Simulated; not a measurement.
## PbS (Galena): lattice thermal conductivity, full xx against temperature, fitted and tested on a withheld row

The database entry behind the starting cell differs from later determinations by our own check (about 0.1 % short), so it need not match the best structure at ambient conditions.

System: PbS (Galena), 1 Pb and 1 S in the cell, space group Fm-3m. Cell as run: a = 4.134, b = 4.134, c = 4.134 Å, angles 60.0, 60.0, 60.0°, 2 atoms. From the study “Heat carried by phonons in PbS (Galena, Fm-3m)”.

Method: DFT LDA, scalar-relativistic, plane waves, PAW; PAW set soft_1. Settings shared by all rows: cutoff 420 eV, 12×12×12 k-mesh, Gaussian occupations, smearing width 0.01 eV, search for lower states off, third order supercell 3×3×3, pair cutoff 5.213 Å, distances inside cutoff 3, atoms in the supercell 54, q-mesh of the transport sums 19×19×19, isotopes natural, 6×6×6 q-mesh, PAW set soft 1. The program's warnings: phonon interpolation lacks dipole term and third order batch solves more supercells. A measured thermal conductivity near room temperature is 2.9 W/m/K (arXiv:1611.05714); the calculated 3.34 W/m/K differs by +15 %. The relaxed cell is 4 % smaller in volume than the database cell, which stiffens most phonons and usually raises κ; no run here tested that. Four-phonon, defect and boundary scattering, which are left out, would lower the calculated value; thermal expansion is left out too. The conductivities include the coherence part between close branches; the shares for grains, isotopes, branches and paths are of the relaxation-time populations alone.

The table, with one value held back:

| temperature (K) | lattice thermal conductivity, full xx (W/m/K) |
| --- | --- |
| 100 | 10.180 |
| 150 | 6.612 |
| 200 | 4.954 |
| 300 | ? |
| 400 | 2.549 |
| 500 | 2.075 |
| 600 | 1.759 |
| 800 | 1.364 |

Q: Choose a law, fit it, and give the withheld lattice thermal conductivity, full xx (temperature = 300 K).

**Law.** When phonons scatter mainly on other phonons, their number grows with T and κ falls roughly as 1/T at high temperature, a straight line of ln κ against ln T. Only rows from 300 K up are used. In symbols, ln κ = c0 + c1 ln T, with lattice thermal conductivity, full xx in W/m/K.

**Fit.** Least squares on 4 rows: the means are 6.3219 for ln T and 0.6352 for ln κ; the sums about the means are Sxx = 0.257854 and Sxy = -0.23255. So c1 = Sxy/Sxx = -0.90187 and c0 = 0.6352 − c1 × 6.3219 = 6.33671.

| temperature (K) | ln T | ln κ | computed | fit | computed − fit |
| --- | --- | --- | --- | --- | --- |
| 400 | 5.9915 | 0.9357 | 2.549 | 2.5425 | 0.0065 |
| 500 | 6.2146 | 0.7300 | 2.075 | 2.0791 | -0.0041 |
| 600 | 6.3969 | 0.5647 | 1.759 | 1.7639 | -0.0049 |
| 800 | 6.6846 | 0.3104 | 1.364 | 1.3608 | 0.0032 |

The exponent is c1 = -0.902, against −1 for the simple law.

**Prediction.** At temperature = 300 K, ln T = 5.7038, the fit gives ln κ = 1.1926, so the law predicts 3.2957 W/m/K. The computed value is 3.343 W/m/K, 0.0473 above the prediction (1.4 % of it). The row lies beyond the fitted rows, so this is an extrapolation.

So the prediction fails: the law follows the fitted rows but not this one.

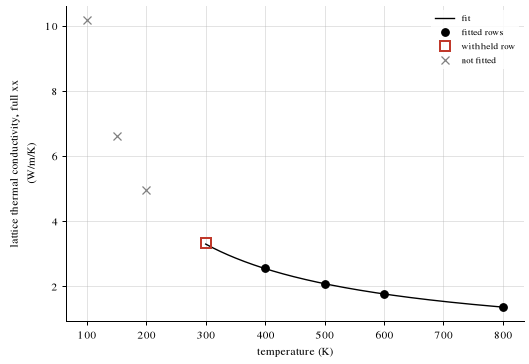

The rows, the fitted law and the withheld row.

Measured cost: 6.6 min on 1 × NVIDIA GB200 (shared by up to 2 runs) with 18 threads of Arm Neoverse V2, shared host (finite-displacement phonons and thermal conductivity, LDA, PbS, 2 atoms in the unit cell, k-mesh 12×12×12, cutoff 420 eV, q-mesh 6×6×6, third-order supercell 3×3×3, dense mesh 19×19×19).

[Hosts, paths, dates, database ids (printed as entryN), source tags and the programs' standing remarks are cut or masked in the printed files.]

[A step with changed settings may run another functional than the one named; its input shows which.]
